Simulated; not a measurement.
**ZnH2O2 (model structure): what the settings do to the optical spectrum**

Settings are changed, step by step, from a base run on ZnH2O2 (model structure). The cell was made here by substitution or stacking, whether or not such a phase is known.

Method: DFT, PBE, plane-wave PAW, default files, scalar-relativistic, independent-particle optical response without local fields.

**1. Set-up**

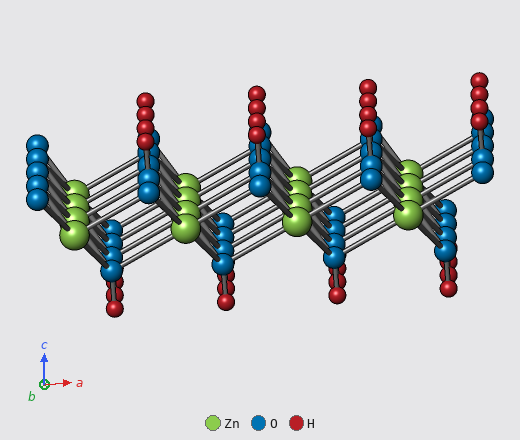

Start, viewed nearly edge on; zinc green, oxygen blue, hydrogen red. 4×4×1 cells are drawn. Some periodic images of atoms are drawn too.

The cell holds 5 atoms: 1 Zn, 2 O and 2 H. Its edges and angles: a = 2.987 Å, b = 2.987 Å, c = 31.348 Å, α = 90.0°, β = 90.0°, γ = 60.0°. All Mg replaced by Zn in a single layer of MgH2O2. Vacuum lies along c. The height across the vacuum is the one that the program set for its solve, not the one typed.

**2. Relaxation**

Spectra hang on bond lengths, so the cell is first brought to its minimum.

This step: DFT, PBE, plane-wave PAW, default files, scalar-relativistic, relaxation.

Input file input.yaml:

```yaml
crystal:
  lattice:
    - [2.98731104, 0.0, 0.0]
    - [1.49365552, 2.58708725, 0.0]
    - [0.0, 0.0, 19.9770838]
  atoms:
    - { symbol: Zn, position: [0.3333, 0.3333, 0.5] }
    - { symbol: O, position: [0.0, 0.0, 0.54964773] }
    - { symbol: O, position: [0.6666, 0.6666, 0.45035227] }
    - { symbol: H, position: [0.9717, 0.9717, 0.59446009] }
    - { symbol: H, position: [0.6949, 0.6949, 0.40553991] }
  periodic: [true, true, false]
kpoints:
  mp_grid: { grid: [10, 10, 1] }
scf:
  occupations: { method: fermi_dirac, width: 0.05 }
hamiltonian:
  xc: pbe
  pseudopotentials: { kind: paw }
output:
  forces: true
  stress: true
relax:
  f_tol: 0.02
  max_steps: 50
  cell: {}
```

On the command line:

```
$ dft run input.yaml --threads 4 --pin off --max-ram 8192MiB --backend cpu --events-out ev --progress --plain --runs-dir out
```

Numbers of over 12 decimals in the logs are rounded to 6 here.

The log of the run:

```text
[...]
cell:  # Å, volume = 284.3783 Å³
    - [3.236635, 0.000215272, 0]
    - [1.618504, 2.802900, 0]
    - [0, 0, 31.348149]
  atoms:
    - { symbol: Zn, position: [0.333300, 0.3333, 0.318633] }
    - { symbol: O, position: [2.4840031117319123e-5, 2.4840031117318963e-5, 0.351487] }
    - { symbol: O, position: [0.666575, 0.666575, 0.285779] }
    - { symbol: H, position: [0.999666, 0.999666, 0.382341] }
    - { symbol: H, position: [0.666934, 0.666934, 0.254924] }
[key lines of the parts left out:]
SCF converged after 7 iterations
Free energy (F): -4486.219430 eV
Fermi energy:    -2.750875 eV
P = ½ c Tr σ = -0.0209 N/m
```

It took 14 s on 4 threads of Intel Xeon 6975P-C (Granite Rapids), shared host; peak memory 0.7 GiB.

With the open boundary the program solves in a cell lengthened to 31.3 Å along the normal; volumes below are of that cell.

The steps of the relaxation:

```
step  energy less that of the first step (eV)  largest force component (eV/Å)  volume (Å³)
   1                                   0.0000                          3.5632       242.27
   2                                  -0.5690                          0.7023       256.03
   3                                  -0.7120                          0.1156       271.66
   4                                  -0.7201                          0.0350       277.54
   5                                  -0.7220                          0.0245       276.82
   6                                  -0.7221                          0.0024       276.80
  7*                                  -0.7949                          0.0104       276.80
   8                                  -0.7983                          0.0033       282.00
   9                                  -0.7966                          0.0397       284.43
  10                                  -0.7967                          0.0102       284.38
 11*                                  -0.8043                          0.0109       284.38
```

Relaxation steps marked * repeat the geometry before them on a plane-wave basis chosen anew for their cell, so energy and pressure can jump there.

Forces are held to the 4 operations that the run works with; a distortion that breaks them can't arise in this run.

```
cell as run  before  after  change
      a (Å)   2.987  3.237  +8.3 %
      b (Å)   2.987  3.237  +8.3 %
```

The atoms that moved most (Å, along periodic axes as changes of fractional coordinates times the final cell, across vacuum about the mean position):

```
atom      dx      dy      dz  length
  H4   0.136   0.078   0.110   0.192
  H5  -0.136  -0.078  -0.110   0.192
  O2   0.000   0.000   0.038   0.038
  O3   0.000   0.000  -0.038   0.038
```

The relaxed structure:

```xyz
5
Lattice="3.2366 0.0002 0.0000 1.6185 2.8029 0.0000 0.0000 0.0000 31.3481" Properties=species:S:1:pos:R:3
Zn    1.6182    0.9343    9.9885
O     0.0001    0.0001   11.0185
O     3.2363    1.8685    8.9586
H     4.8535    2.8022   11.9857
H     3.2381    1.8695    7.9914
```

The relaxation ends with a largest force component of 0.011 eV/Å.

**3. Spectrum**

The spectrum is a sum over vertical transitions between filled and empty bands at the fixed density, so many empty bands are needed.

This step: DFT, PBE, plane-wave PAW, default files, scalar-relativistic, independent-particle optical response without local fields.

Input file input.yaml:

```yaml
crystal:
  lattice:
    - [3.236634531, 0.0002152719, 0.0]
    - [1.6185036964, 2.8029000906, 0.0]
    - [0.0, 0.0, 18.99]
  atoms:
    - { symbol: Zn, position: [0.3333, 0.3333, 0.5] }
    - { symbol: O, position: [2.484e-05, 2.484e-05, 0.5542344244] }
    - { symbol: O, position: [0.66657516, 0.66657516, 0.4457655756] }
    - { symbol: H, position: [0.9996658342, 0.9996658342, 0.6051684385] }
    - { symbol: H, position: [0.6669341658, 0.6669341658, 0.3948315615] }
kpoints:
  mp_grid: { grid: [9, 9, 1] }
scf:
  occupations: { method: fixed }
hamiltonian:
  xc: pbe
  pseudopotentials: { kind: paw }
output:
  optics:
    e_range: [0, 12]
    de: 0.05
    sigma: 0.05
    nscf_kmesh: { grid: [14, 14, 1] }
    bands: { spectra_wanted_up_to: 12 }
```

The log of the run:

```text
[...]
Crystal: 5 atoms, lattice volume = 172.270 Å³
Basis set: ecut = 420 eV, 3447 PW (Γ)
Bands: 18, of which v1, the nominal top of the filled ones, is band 13 counted from 1 (12 counted from 0)
[...]
k-points: 25 of 81
[...]
SCF 1 converged in 10 iterations: F = -4486.219508 eV  dr2 = 2.51e-13
[...]
SCF converged after 10 iterations
Free energy (F): -4486.219508 eV
[...]
Fermi energy:    -2.033283 eV
[...]
(head of the table of spectra)
# eps_inf(xx yy zz) = 1.622616 1.622603 1.560012
# eps_inf_bands = all
# eps_inf_summed_bands(xx yy zz) = 1.553178 1.553166 1.498616
# eps_inf_completed(xx yy zz) = 1.622616 1.622603 1.560012
# k_sum = mesh_cells
# eps2_relative_error = 0.0024
# eps_inf_relative_error = 0.0051
# f_sum_n_eff(xx yy zz) = 7.476903 7.476610 9.327048 of n_electrons = 26.000000
# f_sum_n_eff_momentum_only(xx yy zz) = 7.372422 7.372442 9.139388
# n_bands = 38
# n_bands_set_by = photon_energy
# valid_up_to_ev = 16.329946
# evaluated_top_ev = 40.050000
# all_electron_strengths = true
# band_completion = completed
# lanczos_steps = 10
# wanted_up_to_ev = 12.000000
# change_inside_cells = 0.0007 (estimated)
```

Run time: 12 s. Hardware: 4 threads; peak memory 1 GiB.

This step gave:

```
static polarisability along x                         : 0.9409 Å
onset (0.5 % absorbance, or the direct gap if higher) : 3.114 eV
strongest absorbance peak                             : 9.242 eV
peak absorbance                                       : 6.505 %
least direct gap on the mesh                          : 2.365 eV
bands summed                                          : 38
spectra valid up to                                   : 16.33 eV
program's estimate of the k-sum error in Im epsilon   : 0.24 %
electrons in the f-sum                                : 7.477
```

The absorbance of the free sheet, E ∥ x or y has structure finer than the step of the table below, so its rows give means over 0.5 eV, whole bins alone (the curve runs from 0 to 12 eV). Peaks (eV: height): 3.40: 2.29, 9.25: 6.50, 10.85: 6.45.

The absorbance of the free sheet, E ∥ x or y by photon energy; means over each step:

```
photon energy (eV)  absorbance of the free sheet, E ∥ x or y (%)
               2.0                                             0
               2.5                                        0.0817
               3.0                                         0.399
               3.5                                          1.92
               4.0                                          1.56
               4.5                                          1.19
               5.0                                          1.32
               5.5                                          1.49
               6.0                                          1.71
               6.5                                          2.50
               7.0                                          2.96
               7.5                                          3.10
               8.0                                          3.53
               8.5                                          5.04
               9.0                                          5.92
               9.5                                          5.92
              10.0                                          5.61
              10.5                                          5.15
              11.0                                          5.88
              11.5                                          5.32
```

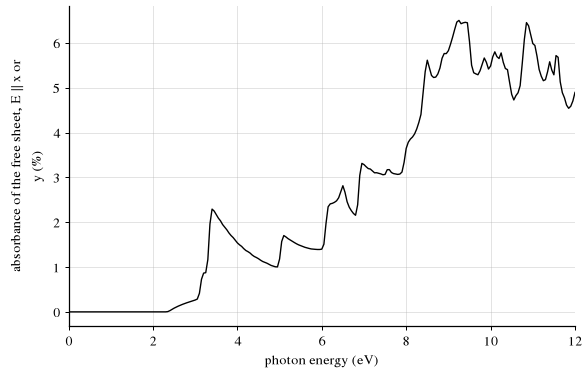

Absorbance of the free sheet, E ∥ x or y against photon energy.

**4. Spin-orbit coupling**

Spin-orbit coupling splits p, d and f bands, most on heavy atoms, and doubles the states to solve for.

This step: DFT, PBE, plane-wave PAW, default files, with spin-orbit coupling, independent-particle optical response without local fields.

input.yaml: that of step 3 with these lines changed.

```diff
@@ -17,3 +17,6 @@
   xc: pbe
-  pseudopotentials: { kind: paw }
+  pseudopotentials: { kind: paw_fr }
+magnetization:
+  noncollinear: true
+  spin_orbit: true
 output:
```

The log of the run:

```text
[...]
Crystal: 5 atoms, lattice volume = 172.270 Å³
Basis set: ecut = 420 eV, 3447 PW (Γ)
Bands: 36, of which v1, the nominal top of the filled ones, is band 26 counted from 1 (25 counted from 0)
[...]
k-points: 25 of 81
[...]
SCF 1 converged in 12 iterations: F = -4486.288578 eV  dr2 = 3.61e-13
[...]
SCF converged after 12 iterations
Magnetization: |M| = 0.0000 μB,  M = (+0.0000, +0.0000, +0.0000) μB
[...]
Free energy (F): -4486.288578 eV
[...]
Fermi energy:    -2.016715 eV
[...]
(head of the table of spectra)
# eps_inf(xx yy zz) = 1.622749 1.622731 1.560216
# eps_inf_bands = all
# eps_inf_summed_bands(xx yy zz) = 1.552189 1.552175 1.497491
# eps_inf_completed(xx yy zz) = 1.622749 1.622731 1.560216
# k_sum = mesh_cells
# eps2_relative_error = 0.0025
# eps_inf_relative_error = 0.0052
# f_sum_n_eff(xx yy zz) = 7.418185 7.417804 9.262794 of n_electrons = 26.000000
# f_sum_n_eff_momentum_only(xx yy zz) = 7.323801 7.323378 9.085604
# n_bands = 75
# n_bands_set_by = photon_energy
# valid_up_to_ev = 16.318194
# evaluated_top_ev = 40.050000
# all_electron_strengths = true
# band_completion = completed
# lanczos_steps = 10
# wanted_up_to_ev = 12.000000
# change_inside_cells = 0.0007 (estimated)
```

Wall time 91 s (4 threads); peak memory 2.1 GiB.

Numbers from this step:

| Property | Result |
| --- | --- |
| static polarisability along x | 0.9411 Å |
| onset (0.5 % absorbance, or the direct gap if higher) | 3.111 eV |
| strongest absorbance peak | 9.236 eV |
| peak absorbance | 6.493 % |
| least direct gap on the mesh | 2.348 eV |
| bands summed | 75 |
| spectra valid up to | 16.32 eV |
| program's estimate of the k-sum error in Im epsilon | 0.25 % |
| electrons in the f-sum | 7.418 |

The absorbance of the free sheet has structure finer than the step of the table below, so its rows give means over 0.5 eV, whole bins alone (the curve runs from 0 to 12 eV). Peaks (eV: height): base run 3.40: 2.29, 9.25: 6.50, 10.85: 6.45; spin-orbit coupling 3.40: 2.28, 9.25: 6.49, 10.85: 6.47.

The runs together. Absorbance of the free sheet against photon energy; means over each step:

```
photon energy (eV)  base run (%)  spin-orbit coupling (%)
               2.0             0                        0
               2.5        0.0817                   0.0824
               3.0         0.399                    0.402
               3.5          1.92                     1.91
               4.0          1.56                     1.56
               4.5          1.19                     1.19
               5.0          1.32                     1.32
               5.5          1.49                     1.49
               6.0          1.71                     1.71
               6.5          2.50                     2.50
               7.0          2.96                     2.97
               7.5          3.10                     3.10
               8.0          3.53                     3.53
               8.5          5.04                     5.03
               9.0          5.92                     5.93
               9.5          5.92                     5.91
              10.0          5.61                     5.61
              10.5          5.15                     5.16
              11.0          5.88                     5.90
              11.5          5.32                     5.28
```

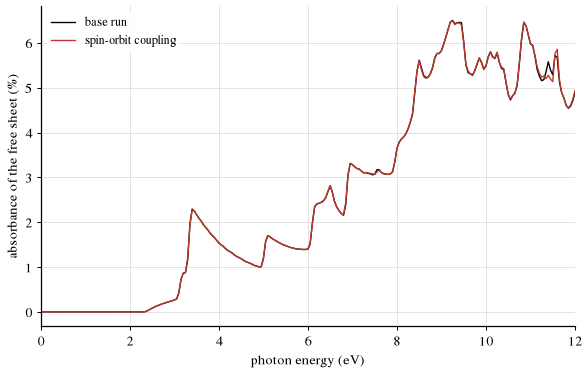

Absorbance of the free sheet, plotted against photon energy.

The static polarisability stays at 0.941 Å, the least direct gap goes from 2.36 to 2.35 eV, the onset stays at 3.11 eV and the strongest peak stays at 9.24 eV, at 7.5 times the base run's time.

**5. Cutoff, 300 eV**

Against step 3, at the same geometry, the cutoff changes.

A check of the basis size.

This step: DFT, PBE, plane-wave PAW, default files, scalar-relativistic, independent-particle optical response without local fields.

input.yaml: that of step 4 with these lines changed.

```diff
@@ -17,6 +17,5 @@
   xc: pbe
-  pseudopotentials: { kind: paw_fr }
-magnetization:
-  noncollinear: true
-  spin_orbit: true
+  pseudopotentials: { kind: paw }
+basis:
+  ecutwfc: 300
 output:
```

A lower cutoff is cheaper; the question is how far the property drifts.

The log of the run:

```text
Warning: basis.ecutwfc = 300 eV is below the records' recommended 420 eV, and the density's cutoff is lower with it unless basis.ecutrho_ratio is high enough to keep the records' density cutoff: compare with a run at a higher cutoff
[...]
Crystal: 5 atoms, lattice volume = 172.270 Å³
Basis set: ecut = 300 eV, 2039 PW (Γ)
Bands: 18, of which v1, the nominal top of the filled ones, is band 13 counted from 1 (12 counted from 0)
[...]
k-points: 25 of 81
[...]
SCF 1 converged in 9 iterations: F = -4485.125356 eV  dr2 = 5.46e-12
[...]
SCF converged after 9 iterations
Free energy (F): -4485.125356 eV
[...]
Fermi energy:    -2.085792 eV
[...]
(head of the table of spectra)
# eps_inf(xx yy zz) = 1.620399 1.620378 1.557840
# eps_inf_bands = all
# eps_inf_summed_bands(xx yy zz) = 1.550879 1.550859 1.496333
# eps_inf_completed(xx yy zz) = 1.620399 1.620378 1.557840
# k_sum = mesh_cells
# eps2_relative_error = 0.0009
# eps_inf_relative_error = 0.0055
# f_sum_n_eff(xx yy zz) = 7.425918 7.425514 9.268192 of n_electrons = 26.000000
# f_sum_n_eff_momentum_only(xx yy zz) = 7.392323 7.392247 9.187220
# n_bands = 38
# n_bands_set_by = photon_energy
# valid_up_to_ev = 16.277217
# evaluated_top_ev = 40.100000
# all_electron_strengths = true
# band_completion = completed
# lanczos_steps = 8
# wanted_up_to_ev = 12.000000
# change_inside_cells = 0.0007 (estimated)
```

The job ended after 7.3 s (4 threads; peak memory 0.88 GiB).

Numbers from this step:

| Item | Value |
| --- | --- |
| static polarisability along x | 0.9375 Å |
| onset (0.5 % absorbance, or the direct gap if higher) | 3.145 eV |
| strongest absorbance peak | 9.401 eV |
| peak absorbance | 6.718 % |
| least direct gap on the mesh | 2.387 eV |
| bands summed | 38 |
| spectra valid up to | 16.28 eV |
| program's estimate of the k-sum error in Im epsilon | 0.09 % |
| electrons in the f-sum | 7.426 |

The absorbance of the free sheet has structure finer than the step of the table below, so its rows give means over 0.5 eV, whole bins alone (the curve runs from 0 to 12 eV). Peaks (eV: height): base run 3.40: 2.29, 9.25: 6.50, 10.85: 6.45; cutoff, 300 eV 3.40: 2.30, 9.40: 6.72, 10.15: 6.10, 10.90: 6.14, 11.60: 6.09.

The runs together. Absorbance of the free sheet against photon energy; means over each step:

```
photon energy (eV)  base run (%)  cutoff, 300 eV (%)
               2.0             0                   0
               2.5        0.0817              0.0765
               3.0         0.399               0.368
               3.5          1.92                1.97
               4.0          1.56                1.54
               4.5          1.19                1.19
               5.0          1.32                1.40
               5.5          1.49                1.40
               6.0          1.71                1.79
               6.5          2.50                2.44
               7.0          2.96                2.92
               7.5          3.10                3.02
               8.0          3.53                3.53
               8.5          5.04                5.01
               9.0          5.92                5.82
               9.5          5.92                5.92
              10.0          5.61                5.67
              10.5          5.15                5.10
              11.0          5.88                5.72
              11.5          5.32                5.41
```

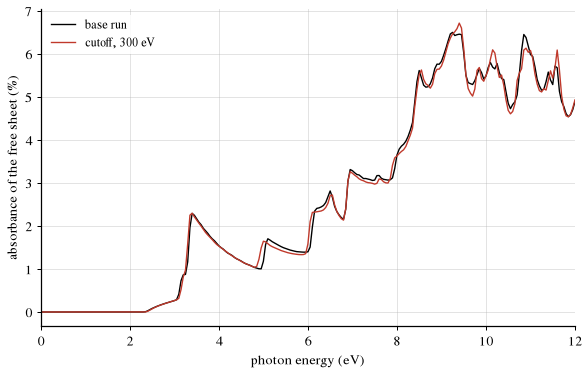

Absorbance of the free sheet against photon energy.

The static polarisability goes from 0.941 to 0.938 Å, the least direct gap goes from 2.36 to 2.39 eV, the onset goes from 3.11 to 3.15 eV and the strongest peak goes from 9.24 to 9.40 eV, in 60 % of the base run's time.

**6. Runs side by side**

Times are for 4 threads of Intel Xeon 6975P-C (Granite Rapids), shared host. Results by setting:

```
no.                  run  strongest absorbance peak (eV)  least direct gap on the mesh (eV)  static polarisability along x (Å)  onset (0.5 % absorbance, or the direct gap if higher) (eV)   time  memory (GiB)
  1             spectrum                           9.242                              2.365                             0.9409                                                       3.114   12 s           1.0
  2  spin-orbit coupling                           9.236                              2.348                             0.9411                                                       3.111   91 s           2.1
  3       cutoff, 300 eV                           9.401                              2.387                             0.9375                                                       3.145  7.3 s          0.88
```

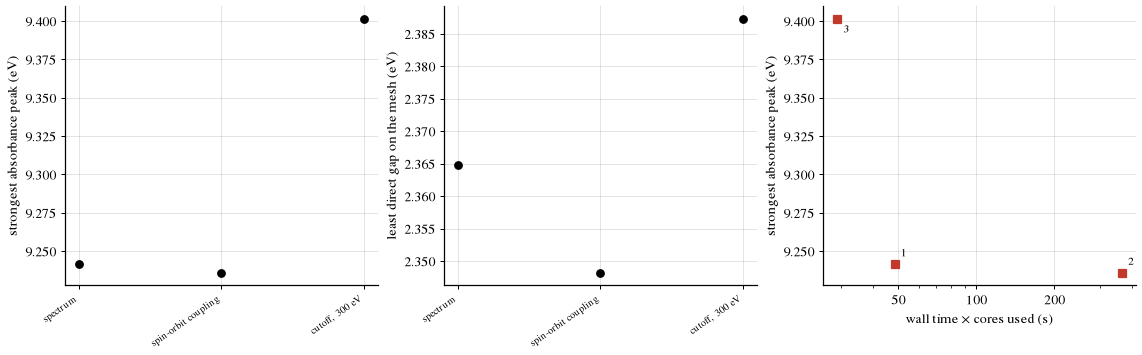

The series as plots; the last panel sets the first result against cost, with the runs numbered as in the table.

**7. Summary of results**

```yaml
static_polarisability_along_x: 0.941 Å
onset_0p5_absorbance_or_the_direct_gap_if_higher: 3.11 eV
strongest_absorbance_peak: 9.24 eV
peak_absorbance: 6.50 %
```

What this shows: The static polarisability changes by under 1 % in “cutoff, 300 eV” and “spin-orbit coupling”. The absorbance passes 0.5 % only at 3.11 eV, 0.75 eV above the least direct gap: the lowest transitions are weak or forbidden for this polarisation, or few states take part. Excitons and phonon-assisted transitions are missing, and so are local fields; PBE gaps are as a rule too small, which pulls the onset down and the polarisability up. In the base run ε includes the program's bounded estimate of what the bands above those summed add. In the base run the cell is 19.0 Å high, and the in-plane polarisability is (ε − 1) times that height over 4π; a run in another cell uses its own height.

[Logs are printed without paths, hosts, clocks, repeated set-up lines and the standing remarks that a program may print on its own settings, such as how far it seeks lower states.]

[Hosts, paths, dates, database ids (printed as entryN), source tags and the programs' standing remarks are cut or masked in the printed files.]
